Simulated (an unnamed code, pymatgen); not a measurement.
# Lattice constants of CdO: measured and computed

Monteponite (CdO) (space group Fm3̄m, No. 225), with a = 4.696 Å, as measured (doi:10.1007/s002690050229). The cell and the atoms were relaxed at zero pressure with eight functionals in the unnamed code.

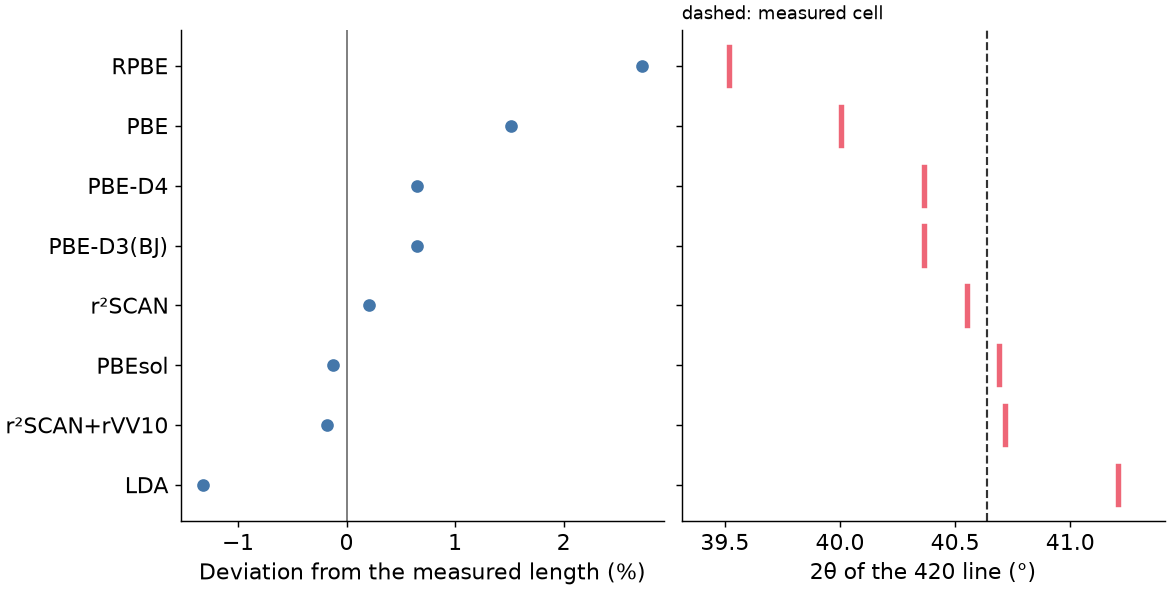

PBEsol comes closest to the measured volume (−0.4 %); LDA gives the smallest cell (−3.9 %) and RPBE the largest (+8.4 %). LDA, PBEsol and PBE follow in their usual order: LDA binds most strongly, PBE least. The dispersion correction in PBE-D3(BJ) makes the cell's volume 2.6 % smaller than with PBE alone. In a powder pattern that matters: with X-rays of 0.7293 Å the (420) line stands at 40.64° for the measured cell and between 39.52° and 41.21° for the computed ones, a smaller cell giving the larger angle. The computed cells leave out thermal expansion and zero-point motion, which usually make a real cell slightly larger; the temperature of the measurement isn't recorded.

| functional | a (Å) | volume (%) |
| --- | --- | --- |
| measured | 4.696 |  |
| LDA | 4.634 | −3.9 |
| r²SCAN+rVV10 | 4.688 | −0.6 |
| PBEsol | 4.690 | −0.4 |
| r²SCAN | 4.706 | +0.6 |
| PBE-D3(BJ) | 4.727 | +1.9 |
| PBE-D4 | 4.727 | +2.0 |
| PBE | 4.768 | +4.6 |
| RPBE | 4.824 | +8.4 |

Wall times of the underlying runs (CdO), all on 4 threads of Arm Neoverse N1, shared host:

| program | run | level | atoms | k-mesh | cutoff | wall time |
| --- | --- | --- | --- | --- | --- | --- |
| pymatgen | X-ray powder pattern | – | – | – | – | 4.5 s |
| unnamed code | cell relaxation | PBE | 2 | 10×10×10 | 420 eV | 4.7 s |
| unnamed code | cell relaxation | LDA | 2 | 10×10×10 | 420 eV | 4.1 s |
| unnamed code | cell relaxation | PBEsol | 2 | 10×10×10 | 420 eV | 2.5 s |
| unnamed code | cell relaxation | PBE-D3(BJ) | 2 | 10×10×10 | 420 eV | 3.6 s |
| unnamed code | cell relaxation | PBE-D4 | 2 | 10×10×10 | 420 eV | 4.3 s |
| unnamed code | cell relaxation | RPBE | 2 | 10×10×10 | 420 eV | 5.1 s |
| unnamed code | cell relaxation | r2SCAN | 2 | 10×10×10 | 500 eV | 4.8 s |
| unnamed code | cell relaxation | r2SCAN+rVV10 | 2 | 10×10×10 | 500 eV | 7.1 s |
